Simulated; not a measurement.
# Relaxation around Ru on the Mg site in MgB₂C₂

Ru on the Mg site in MgB₂C₂, a crystal with space group Pnnm: neutral, in a supercell of 60 atoms whose total spin moment was set to 2 μB. The atoms were relaxed with PBEsol.

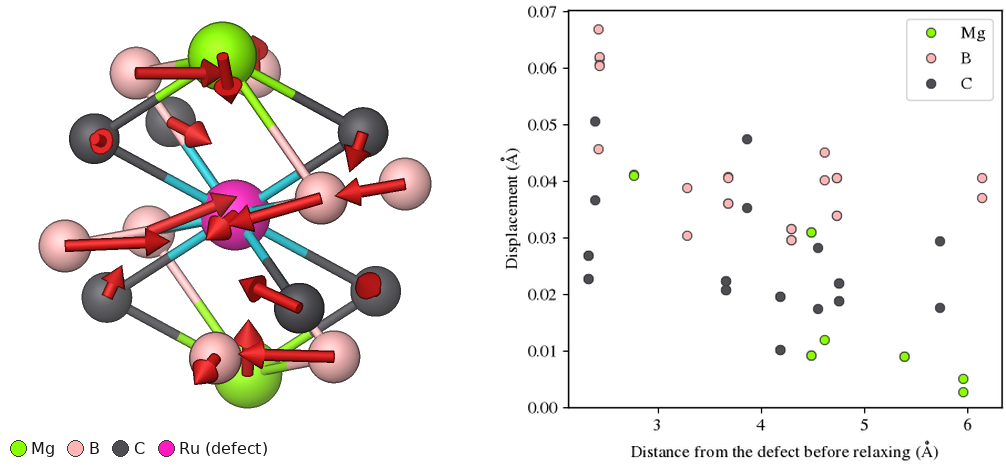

Left: the surroundings of the defect before relaxing, with arrows 22 times as long as the displacements. Right: how far each other atom moves.

The nearest neighbours of the Ru atom are six C and six B. Their distance from it shrinks from 2.39 to 2.36 Å on average. The largest displacement of another atom is 0.07 Å; beyond 4.1 Å, half the shortest distance between a defect and its periodic image, no atom moves by more than 0.05 Å.

Cost of the run (relaxation of atoms, PBEsol, spin-polarised, Mg11B24RuC24, 60 atoms, k-mesh 1×1×1, cutoff 420 eV): 99 s of wall time on 4 threads of Arm Neoverse V2, shared host.
